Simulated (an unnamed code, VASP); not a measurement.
# GaAs: VASP beside the unnamed code

One calculation is typed for both programs; each brings its own data sets and cutoff. How far apart do they land?

Program: the unnamed code. Level of theory: plane waves, with VASP 6.6.1 beside it; relaxation of cell and atoms at PBEsol. Results are calculated unless marked as measured.

## 1. Set-up

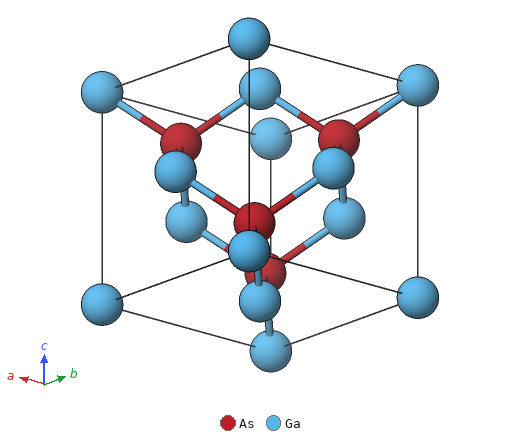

Start, viewed from a free direction; arsenic red, gallium blue. This picture shows the conventional cell, with its axes. Bonds to atoms that aren't drawn are left out. Some periodic images of atoms are drawn too.

As a file:

```cif
data_structure
_symmetry_space_group_name_H-M 'P 1'
_symmetry_Int_Tables_number 1
_cell_length_a 4.0043
_cell_length_b 4.0043
_cell_length_c 4.0043
_cell_angle_alpha 60.000
_cell_angle_beta 60.000
_cell_angle_gamma 60.000
_cell_volume 45.40
loop_
_atom_site_label
_atom_site_type_symbol
_atom_site_fract_x
_atom_site_fract_y
_atom_site_fract_z
_atom_site_occupancy
As1 As 0.75000 0.75000 0.75000 1
Ga2 Ga 0.00000 0.00000 0.00000 1
```

## 2. The unnamed code: relaxation of cell and atoms, PBEsol

The unnamed code runs on its default PAW (the set named soft_2) files.

The relaxed volume is the usual yardstick between codes: its relative difference is about their pressure difference at one cell divided by the bulk modulus.

The input, input.yaml:

```yaml
crystal:
  lattice:
    - [0.0, 2.8314785216, 2.8314785216]
    - [2.8314785216, 0.0, 2.8314785216]
    - [2.8314785216, 2.8314785216, 0.0]
  atoms:
    - { symbol: As, position: [0.75, 0.75, 0.75] }
    - { symbol: Ga, position: [0.0, 0.0, 0.0] }
hamiltonian:
  xc: pbesol
  pseudopotentials: { kind: paw }
kpoints:
  mp_grid: { grid: [8, 8, 8] }
scf:
  occupations: { method: gaussian, width: 0.03 }
relax:
  f_tol: 0.01
  max_steps: 60
  cell: { stress_tol: 0.05 }
output:
  forces: true
  stress: true
```

Command:

```console
> dft run input.yaml --threads 4 --pin off --max-ram 9216MiB --backend cpu --events-out ev --progress --plain --runs-dir out
```

Numbers of over 12 decimals in the logs are rounded to 6 here.

The log of the run:

```text
Engine: dft, aarch64-unknown-linux-gnu
Pseudopotentials: kind: paw
Pseudopotential: As, paw, valence charge 15, recommended cutoff 420 eV (normal), As.paw
Pseudopotential: Ga, paw, valence charge 13, recommended cutoff 420 eV (normal), Ga.paw
Functional definition: PBEsol
  exchange = pbesol_x
  correlation = pbesol_c
Crystal: 2 atoms, lattice volume = 45.401 Å³
Basis set: ecut = 420 eV, 893 PW (Γ), exchange–correlation on 54×54×54 points (8 copies of the dense FFT grid, shifted against one another)
Bands: 18, of which v1, the nominal top of the filled ones, is band 14 counted from 1 (13 counted from 0)
Symmetry: 24 space group operations
Space group: F-43m (ITA 216), of the structure as read, at distance tolerance 3.6e-5 Å
k-points: 29 of 512 (time reversal used)
Non-local potential: As, projectors of the file, l = 0: 2, l = 1: 2, l = 2: 3, l = 3: 1
Non-local potential: Ga, projectors of the file, l = 0: 2, l = 1: 2, l = 2: 3, l = 3: 1
PAW form: soft (Blöchl's): semilocal exchange-correlation on the pseudo side does not see the compensation charge
PAW frozen core: As, regenerated for the run's functional, and the local potential with it (the file was generated under x = pbe(κ = 0.804, μ = 0.219515), c = pbe(β = 0.066725))
PAW frozen core: Ga, regenerated for the run's functional, and the local potential with it (the file was generated under x = pbe(κ = 0.804, μ = 0.219515), c = pbe(β = 0.066725))
PAW one-centre angular grid: As, 590 points (default); XC on 64 Gauss nodes
PAW one-centre angular grid: Ga, 590 points (default); XC on 64 Gauss nodes
Initial density: superposition of atomic densities (neutral atoms: chi_scale 0, normalization atom), corrected by the library's trained network
Initial wavefunctions: pseudopotential atomic-orbital guess
Functional: x = pbesol(κ = 0.804, μ = 0.123457), c = pbesol(β = 0.046)
SCF iter   1: F=—  HF=-8556.857809 eV  |F-HF|=—  |Δ(HF+E_count)|=         —  Δρ=3.24e-3  dr2=7.75e-3  ethr=1.77e-3  ⟨swp⟩=6.0  Hψ=2495  notcnv=0
preconditioner: auto → none  [insulator: Δε(μ)=0.393 eV  Ē_g=15.378 eV  σ=0.030 eV  W_gap=1.00  n_scr=14 (ndim 8)  ℏωp=23.4 eV  f_vac=0.091  D(μ)=0.00/eV (n_scr^D=0)  ε∞_Penn≈3.3]
SCF iter   2: F=—  HF=-8556.854752 eV  |F-HF|=—  |Δ(HF+E_count)|=   3.06e-3  Δρ=1.15e-3  dr2=5.70e-4  ethr=2.77e-5  ⟨swp⟩=2.1  Hψ=1009  notcnv=0
SCF iter   3: F=—  HF=-8556.854784 eV  |F-HF|=—  |Δ(HF+E_count)|=   3.24e-5  Δρ=4.30e-4  dr2=8.77e-5  ethr=2.03e-6  ⟨swp⟩=2.0  Hψ=783  notcnv=0
SCF iter   4: F=—  HF=-8556.854791 eV  |F-HF|=—  |Δ(HF+E_count)|=   6.92e-6  Δρ=2.07e-4  dr2=1.21e-5  ethr=3.13e-7  ⟨swp⟩=2.0  Hψ=783  notcnv=0
SCF iter   5: F=—  HF=-8556.854797 eV  |F-HF|=—  |Δ(HF+E_count)|=   5.60e-6  Δρ=3.78e-5  dr2=3.65e-7  ethr=4.33e-8  ⟨swp⟩=2.0  Hψ=783  notcnv=0
SCF iter   6: F=-8556.854797 eV  HF=-8556.854797 eV  |F-HF|=1.13e-9  |Δ(HF+E_count)|=   3.58e-7  Δρ=3.31e-6  dr2=3.55e-9  ethr=3.57e-10  ⟨swp⟩=4.0  Hψ=1637  notcnv=0
SCF 1 converged in 6 iterations: F = -8556.854797 eV  dr2 = 3.55e-9
  greatest PAW one-centre occupation: 0.999 electrons in one spin orbital (limit 2), on the As atom at site 0 (counted from 0), in its partial waves of l = 2
relax step   1: F+E_penalty+E_count = -8556.85479706 eV  Δ(F+E_penalty+E_count) = +0.000e0 eV  max|allowed force component| = 1.122e-16 eV/Å  Δτ_max = 0.0000 Å  P = -0.161 GPa  Ω = 45.401 Å³  (6 SCF iters, dr2 threshold 1.00e-7 eV, accepted)
[...]
relax step   2: F+E_penalty+E_count = -8556.85486456 eV  Δ(F+E_penalty+E_count) = -6.750e-5 eV  max|allowed force component| = 2.938e-17 eV/Å  Δτ_max = 0.0000 Å  P = -0.028 GPa  Ω = 45.314 Å³  energy of the carried Pulay correction = +1.618e-5 eV  (3 SCF iters, dr2 threshold 6.46e-8 eV, accepted)
[...]
relax step   3: F+E_penalty+E_count = -8556.85485443 eV  Δ(F+E_penalty+E_count) = +1.013e-5 eV  max|allowed force component| = 2.718e-17 eV/Å  Δτ_max = 0.0000 Å  P = -0.028 GPa  Ω = 45.314 Å³  stress off target by 2.85e-2 GPa  SCF on the basis re-selected at this cell (its energy is not comparable with the rows above)  (5 SCF iters)
basis re-selected at this cell: Δ(F+E_penalty+E_count) = +1.013e-5 eV, ΔP = -0.000 GPa vs the last step (what re-selecting the basis moved, of the pressure what is left beyond the Pulay correction that the steps carried, after the strain that the cell walked since its last selection, with what the two solves' SCF thresholds leave and, on support functions, any second-order correction that the steps lacked; it is no m [...]
SCF converged after 5 iterations
Free energy (F): -8556.854854 eV
Harris-Foulkes:  -8556.854854 eV  (|F-HF|=5.46e-12)
Internal energy: -8556.854854 eV  (E = F + TS)
E sigma→0 (E₀):  -8556.854854 eV
Fermi energy:    8.221540 eV
--- Per-component energies (eV) ---
  E_band       = -317.172322
  E_kinetic    = 219.350612
  E_local      = -3923.252318  (includes V_loc(G=0)·N_el)
  E_nonlocal   = -242.275221
  E_hartree    = 1973.511158
  E_xc         = -147.210487
  E_vxc        = -137.391154  (∫ρ·V_xc dr)
  E_paw        = -3742.768856  (= ΣΔE_a)
  E_vpaw       = -180.626396  (= ΣTr[D̂ρ^β])
  E_aug_tail   = -0.000136  (compensation charges beyond the density's cutoff)
  E_ewald      = -2696.039015
  E_core_change = 1.829407  (= ΣΔE_core)
  E_smearing   = -0.000000  (= −TS)
  E_closure    = 0.000000  (closes the sum)
  Σ components = -8556.854854   (vs F -8556.854854, Δ=0.00e0)
--- Forces (eV/Å), atoms counted from 1 ---
  atom   1  As     0.00000000     0.00000000    -0.00000000
  atom   2  Ga    -0.00000000    -0.00000000     0.00000000
  max |Σ_I F_I| component: 3.82e-17 eV/Å
--- Stress (GPa, compression-positive) ---
       -0.028494      -0.000000      -0.000000
       -0.000000      -0.028494       0.000000
       -0.000000       0.000000      -0.028494
  P = ⅓ Tr σ = -0.0285 GPa (-0.285 kbar)
--- Relaxed structure (2 steps of the walk, 2 accepted, 1 SCFs on fresh bases) ---
  F+E_penalty+E_count = -8556.85485443 eV   max|allowed force component| = 2.718e-17 eV/Å   (the final SCF, on the basis selected at the relaxed cell)
  cell:  # Å, volume = 45.3145 Å³
    - [0, 2.829669, 2.829669]
    - [2.829669, 0, 2.829669]
    - [2.829669, 2.829669, 0]
  atoms:
    - { symbol: As, position: [0.750000, 0.750000, 0.750000] }
    - { symbol: Ga, position: [0, 0, 0] }
```

Elapsed: 1.4 s, on 4 threads of Arm Neoverse V2, shared host; peak memory 0.35 GiB; 4.7 s of CPU time.

## 3. VASP: relaxation of cell and atoms, PBEsol

The same cell, functional, mesh and smearing now go to VASP, with its own data sets and cutoff.

Lines of VASP's logs that name or quote its potential files are left out.

The input, INCAR:

```
SYSTEM = GaAs
PREC = Accurate
ENCUT = 520
EDIFF = 1E-07
NELM = 100
ISMEAR = 0
SIGMA = 0.03
LREAL = .FALSE.
ALGO = Normal
GGA = PS
NBANDS = 15
LORBIT = 11
LWAVE = .FALSE.
LCHARG = .FALSE.
KPAR = 4
IBRION = 2
NSW = 50
ISIF = 3
EDIFFG = -0.005
LASPH = .TRUE.
```

The input, POSCAR:

```
GaAs
1.0
    0.0000000000      2.8314785216      2.8314785216
    2.8314785216      0.0000000000      2.8314785216
    2.8314785216      2.8314785216      0.0000000000
As Ga
1 1
Direct
    0.7500000000      0.7500000000      0.7500000000
    0.0000000000      0.0000000000      0.0000000000
```

The input, KPOINTS:

```
Automatic mesh
0
Gamma
8 8 8
0 0 0
```

The projector-augmented-wave data sets are As and Ga_d (PBE family, release 64).

Command:

```console
> mpirun -np 4 vasp_std
```

The log of the run:

```text
[banner, memory and clock lines left out]
running    4 mpi-ranks, on    1 nodes
 distrk:  each k-point on    1 cores,    4 groups
 distr:  one band on    1 cores,    1 groups

 POSCAR found type information on POSCAR AsGa
 POSCAR found :  2 types and       2 ions
|                                                                             |
|               ----> ADVICE to this user running VASP <----                  |
|                                                                             |
|     You enforced a specific xc type in the INCAR file but a different       |
|     [... a line on the potential file left out ...]
|     I HOPE YOU KNOW WHAT YOU ARE DOING!                                     |
|                                                                             |

 LDA part: xc-table for (Slater+PW92), standard interpolation
 POSCAR, INCAR and KPOINTS ok, starting setup
 FFT: planning ... GRIDC
 FFT: planning ... GRID_SOFT
 FFT: planning ... GRID
 WAVECAR not read
 entering main loop
       N       E                     dE             d eps       ncg     rms          rms(c)
DAV:   1     0.797580378273E+02    0.79758E+02   -0.89367E+03   909   0.163E+03
DAV:   2    -0.306905822819E+01   -0.82827E+02   -0.78777E+02  1017   0.318E+02
DAV:   3    -0.919370521922E+01   -0.61246E+01   -0.61052E+01  1045   0.682E+01
DAV:   4    -0.928508183420E+01   -0.91377E-01   -0.91367E-01  1032   0.931E+00
DAV:   5    -0.928647286896E+01   -0.13910E-02   -0.13910E-02  1143   0.101E+00    0.292E+00
DAV:   6    -0.912058397595E+01    0.16589E+00   -0.23757E-01  1310   0.977E+00    0.172E+00
DAV:   7    -0.908908789783E+01    0.31496E-01   -0.60972E-02  1361   0.215E+00    0.536E-01
DAV:   8    -0.908728213422E+01    0.18058E-02   -0.93899E-03  1059   0.117E+00    0.102E-01
DAV:   9    -0.908744857210E+01   -0.16644E-03   -0.71067E-04  1138   0.352E-01    0.430E-02
DAV:  10    -0.908747925690E+01   -0.30685E-04   -0.51501E-05  1226   0.726E-02    0.232E-02
DAV:  11    -0.908750023265E+01   -0.20976E-04   -0.25060E-05   989   0.525E-02    0.244E-03
DAV:  12    -0.908750025443E+01   -0.21781E-07   -0.87058E-07  1163   0.144E-02
   1 F= -.90875003E+01 E0= -.90875003E+01  d E =-.908750E+01
 curvature:   0.00 expect dE= 0.000E+00 dE for cont linesearch  0.000E+00
 trial: gam= 0.00000 g(F)=  0.366E-45 g(S)=  0.116E-05 ort = 0.000E+00 (trialstep = 0.100E+01)
 search vector abs. value=  0.116E-05
 reached required accuracy - stopping structural energy minimisation
```

From OUTCAR (step 3):

```text
ion  position               nearest neighbor table
   1  0.750  0.750  0.750-   2 2.45   2 2.45   2 2.45   2 2.45
   2  0.000  0.000  0.000-   1 2.45   1 2.45   1 2.45   1 2.45

  LATTYP: Found a face centered cubic cell.
 ALAT       =     5.6629570432

 Subroutine GETGRP returns: Found 24 space group operations
 (whereof 24 operations were pure point group operations)

The static configuration has the point symmetry T_d .

 Found     29 irreducible k-points:

   k-points           NKPTS =     29   k-points in BZ     NKDIM =     29   number of bands    NBANDS=     15

   dimension x,y,z NGX =    30 NGY =   30 NGZ =   30
   dimension x,y,z NGXF=    60 NGYF=   60 NGZF=   60

   ENCUT  =  520.0 eV  38.22 Ry    6.18 a.u.   7.45  7.45  7.45*2*pi/ulx,y,z

   NELECT =      18.0000    total number of electrons

 k-points in reciprocal lattice and weights: Automatic mesh
   0.00000000  0.00000000  0.00000000       0.002
   0.12500000  0.00000000  0.00000000       0.016
   0.25000000  0.00000000  0.00000000       0.016
   0.37500000  0.00000000  0.00000000       0.016
   0.50000000  0.00000000  0.00000000       0.008
   0.12500000  0.12500000  0.00000000       0.012
   0.25000000  0.12500000  0.00000000       0.047
   0.37500000  0.12500000  0.00000000       0.047
   0.50000000  0.12500000  0.00000000       0.047
[...]
-0.37500000  0.50000000  0.12500000       0.023
  -0.25000000  0.50000000  0.25000000       0.012

 average (electrostatic) potential at core
       1 -50.2528       2 -66.2677

 E-fermi :   3.9483

 k-point     1 :       0.0000    0.0000    0.0000
  band No.  band energies     occupation
    ...
      5     -10.9293      2.00000
      6      -8.9573      2.00000
      7       3.7599      2.00000
      8       3.7599      2.00000
      9       3.7599      2.00000
     10       4.1786      0.00000
     11       7.4479      0.00000
     12       7.4479      0.00000
     13       7.4479      0.00000
     14      11.1338      0.00000
    ...

 k-point     2 :       0.1250    0.0000    0.0000
  band No.  band energies     occupation
    ...
      5     -10.9295      2.00000
      6      -8.7750      2.00000
      7       1.7692      2.00000
      8       3.5231      2.00000
      9       3.5231      2.00000
     10       5.2803      0.00000
     11       7.7956      0.00000
     12       7.7956      0.00000
     13       7.8829      0.00000
     14      12.0916      0.00000
    ...

 k-point     3 :       0.2500    0.0000    0.0000
  band No.  band energies     occupation
    ...
      5     -10.9290      2.00000
      6      -8.2658      2.00000
      7      -0.3995      2.00000
      8       3.0811      2.00000
      9       3.0811      2.00000
     10       5.1304      0.00000
     11       8.3101      0.00000
     12       8.3101      0.00000
     13       9.6126      0.00000
     14      12.5352      0.00000
    ...

  Total       -0.0040046     -0.0040046     -0.0040046      0.0000000      0.0000000      0.0000000
  in kB       -0.1413187     -0.1413187     -0.1413187      0.0000000      0.0000000      0.0000000
  external PRESSURE =      -0.1413187 kB  Pullay stress =       0.0000000 kB

  energy-cutoff  :      520.00
  volume of cell :       45.40
      direct lattice vectors                 reciprocal lattice vectors
     0.000000000  2.831478522  2.831478522    -0.176586189  0.176586189  0.176586189
     2.831478522  0.000000000  2.831478522     0.176586189 -0.176586189  0.176586189
     2.831478522  2.831478522  0.000000000     0.176586189  0.176586189 -0.176586189

 POSITION                                       TOTAL-FORCE (eV/Angst)
 -----------------------------------------------------------------------------------
      4.24722      4.24722      4.24722         0.000000      0.000000      0.000000
      0.00000      0.00000      0.00000        -0.000000     -0.000000     -0.000000
 -----------------------------------------------------------------------------------
    total drift:                               -0.000000     -0.000000     -0.000000

  FREE ENERGIE OF THE ION-ELECTRON SYSTEM (eV)
  ---------------------------------------------------
  free  energy   TOTEN  =        -9.0875002544 eV

  energy  without entropy=       -9.0875002544  energy(sigma->0) =       -9.08750025

 reached required accuracy - stopping structural energy minimisation

 total charge
# of ion       s       p       d       tot
------------------------------------------
    1        1.212   1.587   0.031   2.830
    2        0.883   0.798   9.993  11.674
--------------------------------------------------
tot          2.095   2.386  10.024  14.505

[... 3 further parts left out ...]
```

CONTCAR:

```
GaAs
   1.00000000000000
     0.0000000000000000    2.8314785215999998    2.8314785215999998
     2.8314785215999998    0.0000000000000000    2.8314785215999998
     2.8314785215999998    2.8314785215999998    0.0000000000000000
  As              Ga
     1     1
Direct
     0.7500000000000000    0.7500000000000000    0.7500000000000000
     0.0000000000000000    0.0000000000000000    0.0000000000000000
```

## 4. Side by side

Known differences besides the PAW data sets themselves: both relaxations stop at a tolerance, which leaves soft axes loose, and VASP keeps its plane-wave basis; the data sets hold 28 valence electrons in the unnamed code (default PAW (the set named soft_2) files) and 18 in VASP; the cutoff is 420 eV in the unnamed code and 520 eV in VASP; the unnamed code makes its cores anew for this functional, VASP keeps those of its PBE data sets; the unnamed code adds a Pulay correction to the stress that steers its cell, VASP none. Total energies have different zeros and are not compared.

Both answers:

```tsv
quantity	unnamed code	VASP	difference
volume (Å³)	45.31	45.40	-0.19 %
edge a after relaxation, in the typed setting (Å)	4.002	4.004	-0.06 %
```

The walks stopped with -0.03 GPa left in the unnamed code and -0.01 GPa in VASP; each walk ends within a tolerance, so the volume difference is uncertain by about these residues over the bulk modulus, most in soft cells.

## 5. Results

```json
{
 "difference in volume (relaxation of cell and atoms, PBEsol)": "-0.19 %"
}
```

What this shows: The difference in volume is -0.19 % (relaxation of cell and atoms, PBEsol), within the 1.2 % picked in this series as the mark of a large difference, as far as the stopping tolerances let one tell. Differences of this kind measure data sets and numerical settings, not the functional's error against experiment.

[Lines on the potential files, build, host, timing and source positions are cut from VASP's logs without a mark.]

[Logs are printed without paths, hosts, clocks, repeated set-up lines and the standing remarks that a program may print on its own settings, such as how far it seeks lower states.]

[Hosts, paths, dates, database ids (printed as entryN), source tags and the programs' standing remarks are cut or masked in the printed files.]
